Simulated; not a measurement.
# CO on Rh (Rhodium) (111)

This session takes Rh (Rhodium) and sets out to prepare the clean (111) slab, then compare the adsorption sites of CO.

The COD entry's cell or inner coordinates are ideal or old and differ from later refinements, so a difference from it is no clean test against experiment.

Computed with an electronic-structure code (DFT PBE+D3(BJ), scalar-relativistic, plane waves, PAW, unless a step's input says otherwise).

## (1) The system as given

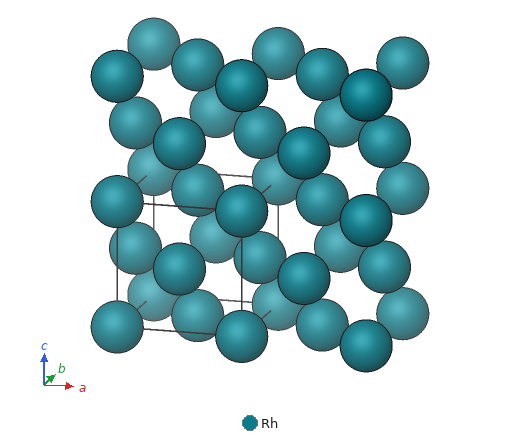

The starting structure, seen slightly off an axis (rhodium blue). 2×1×2 cells are drawn. Atoms on the faces are drawn again on the opposite ones. The cell drawn here is the conventional one.

Coordinates:

```
Rh
1.0
     0.00000    1.89669    1.89669
     1.89669    0.00000    1.89669
     1.89669    1.89669    0.00000
Rh
1
Direct
  0.00000 0.00000 0.00000
```

This cell was relaxed beforehand with the same method: volume 13.65 Å³/atom, gap on the mesh none (metal).

## (2) The slab

Planes are indexed in the bulk's conventional cell (Fm-3m (No. 225)), a = 3.793 Å, b = 3.793 Å, c = 3.793 Å, α = 90.00°, β = 90.00°, γ = 90.00°.

A (111) slab, 6.6 Å thick as cut, with 17 Å of vacuum, in a 2×1 surface cell; its outer planes are Rh (top) and Rh (bottom).

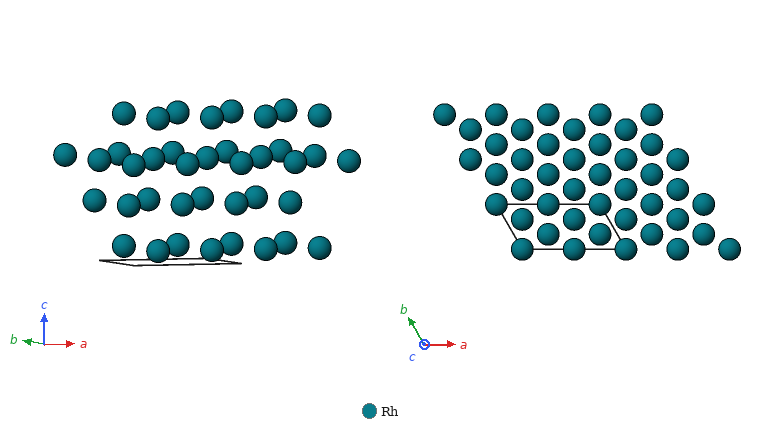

The slab as cut, seen from the side (left, normal up) and from above (right); rhodium blue. 2×3 surface cells are drawn (two deep in side views), with atoms on the cell's edges repeated; the outline under the slab is one cell, and the vacuum is left out.

## (3) Relaxing the clean slab

File input.yaml:

```yaml
crystal:
  lattice:
    - [5.3646373903, 0.0, 0.0]
    - [-1.3411593476, 2.3229561311, 0.0]
    - [0.0, 0.0, 23.5703121307]
  atoms:
    - { symbol: Rh, position: [0.3333333333, 0.3333333333, 0.3606231412] }
    - { symbol: Rh, position: [0.8333333333, 0.3333333333, 0.3606231412] }
    - { symbol: Rh, position: [0.6666666667, 0.6666666667, 0.4535410471] }
    - { symbol: Rh, position: [0.1666666667, 0.6666666667, 0.4535410471] }
    - { symbol: Rh, position: [0.0, 0.0, 0.5464589529] }
    - { symbol: Rh, position: [0.5, 0.0, 0.5464589529] }
    - { symbol: Rh, position: [0.3333333333, 0.3333333333, 0.6393768588] }
    - { symbol: Rh, position: [0.8333333333, 0.3333333333, 0.6393768588] }
basis:
  ecutwfc: 420
kpoints:
  mp_grid: { grid: [6, 12, 1] }
hamiltonian:
  xc: pbe
  dispersion: d3bj
scf:
  occupations: { method: gaussian, width: 0.1 }
output:
  forces: true
  eigenvalues: true
relax:
  adjacent_minimum: "off"
  f_tol: 0.03
  max_steps: 70
  constraints: [{ sites: [0, 1, 2, 3] }]
efield:
  axis: 3
  dipole_correction: true
```

The run is started by

```
$ dft run input.yaml --threads 2 --pin off --max-ram 5120MiB --backend cpu --events-out ev --progress --plain --runs-dir out
```

What it wrote:

```text
Warning: RAYON_NUM_THREADS=2 ignored (pool sized by the plan → 2); use --threads N
Engine: dft, x86_64-unknown-linux-gnu
Pseudopotentials: kind: paw
Pseudopotential: Rh, paw, valence charge 17, recommended cutoff 420 eV (normal), Rh.paw
Functional definition: PBE
  parameter kappa = 0.804
  parameter beta = 0.06672455060314922
  exchange = pbe_x(kappa = kappa, mu = beta*pi^2/3)
  correlation = pbe_c(beta = beta)
Crystal: 8 atoms, lattice volume = 293.729 Å³
Basis set: ecut = 420 eV, 5753 PW (Γ), exchange–correlation on 72×36×320 points (8 copies of the dense FFT grid, shifted against one another)
Bands: 82, of which v1, the nominal top of the filled ones, is band 68 counted from 1 (67 counted from 0)
Symmetry: 4 space group operations
k-points: 25 of 72 (time reversal used)
Non-local potential: Rh, projectors of the file, l = 0: 3, l = 1: 2, l = 2: 2, l = 3: 1
PAW form: soft (Blöchl's): semilocal exchange-correlation on the pseudo side does not see the compensation charge
PAW one-centre angular grid: Rh, 590 points (default); XC on 64 Gauss nodes
Initial density: superposition of atomic densities (neutral atoms: chi_scale 0, normalization atom), corrected by the library's trained network
Initial wavefunctions: pseudopotential atomic-orbital guess
Functional: x = pbe(κ = 0.804, μ = 0.2195149727645171), c = pbe(β = 0.06672455060314922)
SCF iter   1: F=—  HF=-51223.781242 eV  |F-HF|=—  |Δ(HF+E_count)|=         —  Δρ=4.12e-3  dr2=3.77e-2  ethr=1.77e-3  p=0.000 e·Å  D=9.26e-14 V/Å  ΔV_dip=-0.00 eV  dr2_dipole=2.68e-8  V_vac-E_F(+/−)=4.96/4.96 eV  ⟨swp⟩=8.2  Hψ=9541  notcnv=0  defer=13
efield: sawtooth ramp at fractional position 0.9500 (placed from the atoms, in the widest stretch of the axis that holds none; the zero of the levels goes with the place), width 0.1000; the density the first Hamiltonian is built on has a dipole p = 0.000 e·Å; the dipole correction subtracts the counter field D = 9.26e-14 V/Å, which shifts the + side's vacuum level by -0.00 eV against the − side's; the planar-averaged density in the ramp window peaks in size at 3.0e-5 e/Å³
preconditioner: auto → LDOS  [metal: Δε(μ)=0.026 eV  Ē_g=5.541 eV  σ=0.100 eV  W_gap=0.14  n_scr=54 (ndim 8)  ℏωp=18.4 eV  f_vac=0.572  D(μ)=11.61/eV (n_scr^D=72)  β→1.0]
SCF iter   2: F=—  HF=-51223.784029 eV  |F-HF|=—  |Δ(HF+E_count)|=   2.79e-3  Δρ=1.54e-3  dr2=6.66e-3  ethr=2.77e-5  p=0.000 e·Å  D=3.93e-7 V/Å  ΔV_dip=-0.00 eV  dr2_dipole=1.02e-8  V_vac-E_F(+/−)=5.16/5.16 eV  ⟨swp⟩=2.3  Hψ=3741  notcnv=0  defer=50
SCF iter   3: F=—  HF=-51223.784173 eV  |F-HF|=—  |Δ(HF+E_count)|=   1.43e-4  Δρ=8.64e-4  dr2=3.62e-3  ethr=4.89e-6  p=0.000 e·Å  D=3.03e-6 V/Å  ΔV_dip=-0.00 eV  dr2_dipole=5.19e-8  V_vac-E_F(+/−)=5.15/5.15 eV  ⟨swp⟩=2.7  Hψ=3858  notcnv=0  defer=50
SCF iter   4: F=—  HF=-51223.783372 eV  |F-HF|=—  |Δ(HF+E_count)|=   8.00e-4  Δρ=2.89e-4  dr2=1.79e-4  ethr=2.66e-6  p=0.000 e·Å  D=2.32e-6 V/Å  ΔV_dip=-0.00 eV  dr2_dipole=2.20e-8  V_vac-E_F(+/−)=5.16/5.16 eV  ⟨swp⟩=2.3  Hψ=2867  notcnv=0  defer=50
iter 5 did not close the SCF: its close was put off for the readings that it lacked (scf_convergence_deferred on its scf_iter line)
SCF iter   5: F=-51223.783330 eV  HF=-51223.783334 eV  |F-HF|=3.53e-6  |Δ(HF+E_count)|=   3.86e-5  Δρ=6.98e-5  dr2=1.41e-5  ethr=1.31e-7  p=0.000 e·Å  D=1.10e-6 V/Å  ΔV_dip=-0.00 eV  dr2_dipole=3.91e-9  V_vac-E_F(+/−)=5.16/5.16 eV  ⟨swp⟩=2.6  Hψ=3839  notcnv=0  defer=50
SCF iter   6: F=-51223.783338 eV  HF=-51223.783337 eV  |F-HF|=5.14e-7  |Δ(HF+E_count)|=   3.68e-6  Δρ=1.70e-5  dr2=6.79e-7  ethr=1.04e-8  p=0.000 e·Å  D=2.41e-7 V/Å  ΔV_dip=-0.00 eV  dr2_dipole=7.30e-10  V_vac-E_F(+/−)=5.16/5.16 eV  ⟨swp⟩=12.1  Hψ=9930  notcnv=0
SCF 1 converged in 6 iterations: F = -51223.783338 eV  dr2 = 6.79e-7
relax step   1: F+E_penalty+E_count = -51223.78333787 eV  Δ(F+E_penalty+E_count) = +0.000e0 eV  max|allowed force component| = 1.659e-1 eV/Å  Δτ_max = 0.0000 Å  (6 SCF iters, dr2 threshold 2.25e-5 eV, accepted)
[... 17 lines left out ...]
relax step   2: F+E_penalty+E_count = -51223.79155261 eV  Δ(F+E_penalty+E_count) = -8.215e-3 eV  max|allowed force component| = 1.533e-1 eV/Å  Δτ_max = 0.0891 Å  (9 SCF iters, dr2 threshold 1.72e-6 eV, accepted)
[... 9 lines left out ...]
relax step   3: F+E_penalty+E_count = -51223.79784354 eV  Δ(F+E_penalty+E_count) = -6.291e-3 eV  max|allowed force component| = 5.105e-3 eV/Å  Δτ_max = 0.0348 Å  (6 SCF iters, dr2 threshold 1.47e-6 eV, accepted)
[... 11 lines left out ...]
relax step   4: F+E_penalty+E_count = -51223.79784398 eV  Δ(F+E_penalty+E_count) = -4.462e-7 eV  max|allowed force component| = 5.161e-3 eV/Å  Δτ_max = 0.0000 Å  (5 SCF iters, accepted)
SCF converged after 5 iterations
Free energy (F): -51223.797844 eV
Harris-Foulkes:  -51223.797844 eV  (|F-HF|=9.53e-10)
Internal energy: -51223.742454 eV  (E = F + TS)
E sigma→0 (E₀):  -51223.770149 eV
Entropy (-TS):   -0.055390 eV (-6.924 meV/atom)
Fermi energy:    5.194688 eV
Dipole field:    D = 0.000290 V/Å  (p = 0.000471 e·Å, saw-weighted, corrected)
Work function:   Φ+ = 5.1402 eV   Φ− = 5.1471 eV
Levels:          The Fermi level and band energies are counted from a zero that moves with the ramp; work functions are not
--- Per-component energies (eV) ---
  E_band       = -2995.750625
  E_kinetic    = 4582.851934
  E_local      = -228218.727597  (includes V_loc(G=0)·N_el)
  E_nonlocal   = 2842.222596
  E_hartree    = 111096.153036
  E_xc         = -1770.981613
  E_vxc        = -2222.616715  (∫ρ·V_xc dr)
  E_paw        = -28697.216310  (= ΣΔE_a)
  E_vpaw       = -2171.798663  (= ΣTr[D̂ρ^β])
  E_aug_tail   = 0.006770  (compensation charges beyond the density's cutoff)
  E_efield     = 0.000000  (sawtooth field / dipole correction)
  E_vefield    = 0.000909  (∫n·V_field dr)
  E_ewald      = 88945.829464
  E_disp       = -3.880735  (pairwise vdW)
  E_smearing   = -0.055390  (= −TS)
  E_closure    = -0.000000  (closes the sum)
  Σ components = -51223.797844   (vs F -51223.797844, Δ=0.00e0)
--- Forces (eV/Å), atoms counted from 1 ---
  atom   1  Rh    -0.00000001    -0.00000001     0.12767446
  atom   2  Rh    -0.00000001    -0.00000001     0.12767446
  atom   3  Rh    -0.00000011    -0.00000007    -0.13094704
  atom   4  Rh    -0.00000011    -0.00000007    -0.13094704
  atom   5  Rh     0.00000004     0.00000002    -0.00189220
  atom   6  Rh     0.00000004     0.00000002    -0.00189220
  atom   7  Rh     0.00000009     0.00000005     0.00516111
  atom   8  Rh     0.00000009     0.00000005     0.00516111
  max |Σ_I F_I| component: 7.35e-6 eV/Å
--- Band table (eV; the first three rows and the last of 25) ---
  k-point 0: bands = ["-73.8116", "-73.7417", "-73.7118", "-73.6835", "-73.2176", "-73.2016", "-73.1412", "-73.1249", "-41.9776", "-41.9455", "-41.9364", "-41.6766", "-41.5825", "-41.5566", "-41.5197", "-41.4197", "-41.3762", "-41.3610", "-41.3603", "-41.3603", "-41.2977", "-41.2977", "-40.9889", "-40.9755", "-40.9389", "-40.9053", "-40.8888", "-40.8662", "-40.8536", "-40.8536", "-40.8400", "-40.8400", "-2.3792", "-1.2109", "-0.9756", "-0.7386", "-0.7073", "-0.5944", "-0.4584", "-0.1048", "0.1787", "0.6411", "1.6796", "1.8953", "2.0275", "2.0431", "2.0431", "2.1510", "2.1518", "2.1518", "2.2403", "2.6538", "2.6538", "2.7709", "2.7709", "3.1729", "3.2264", "3.4486", "3.7597", "4.1181", "4.1181", "4.4441", "4.4441", "4.7230", "4.9594", "5.1739", "5.1739", "5.2849", "5.4995", "5.5431", "5.6579", "5.6579", "5.7185", "5.9196", "6.2319", "6.2557", "6.2857", "7.0125", "8.6238", "9.1690", "9.4764", "10.1387"]
[... 3 lines left out ...]
--- Relaxed structure (4 steps of the walk, 4 accepted, 0 SCFs on fresh bases) ---
  F+E_penalty+E_count = -51223.79784398 eV   max|allowed force component| = 5.161e-3 eV/Å
  atoms:
    - { symbol: Rh, position: [0.33333333330000003, 0.33333333330000003, 0.36062314120000005] }
    - { symbol: Rh, position: [0.8333333333000003, 0.33333333330000003, 0.36062314120000005] }
    - { symbol: Rh, position: [0.6666666667000001, 0.6666666667000001, 0.45354104710000004] }
    - { symbol: Rh, position: [0.16666666670000002, 0.6666666667000001, 0.45354104710000004] }
    - { symbol: Rh, position: [-1.0698442232955317e-8, -1.0698442232173191e-8, 0.5448555572179808] }
    - { symbol: Rh, position: [0.4999999893015579, -1.0698442232173194e-8, 0.5448555572179808] }
    - { symbol: Rh, position: [0.33333331089076323, 0.3333333108907632, 0.6370720474573135] }
    - { symbol: Rh, position: [0.8333333108907632, 0.3333333108907632, 0.6370720474573135] }
```

Wall time 60 s (2 threads of Intel Xeon 6975P-C (Granite Rapids), shared host); peak memory 0.87 GiB.

Step by step:

```
step  E - E(step 1) (eV/cell)  largest force component (eV/Å)
   1                   0.0000                          0.1659
   2                  -0.0082                          0.1533
   3                  -0.0145                          0.0051
   4                  -0.0145                          0.0052
```

Step 1 is the start.

A dipole layer in the vacuum cancels the field that periodic copies would set up if the slab's two faces differ.

Atoms 1, 2, 3, 4 (counted from 1; the input counts from 0) are held at their places.

This gives work function 5.14 eV.

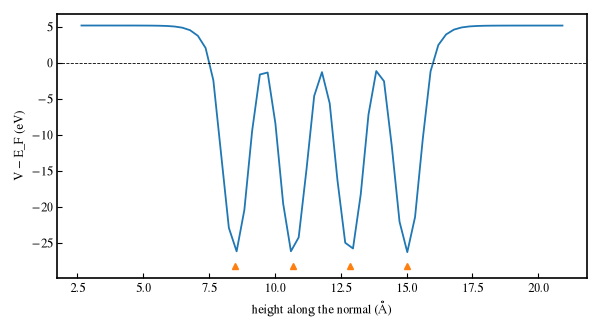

Plane-averaged electrostatic potential energy of an electron across the slab, counted from the Fermi level; triangles mark the atomic planes. The flat parts are the vacuum levels.

[end of part 1 of 4]
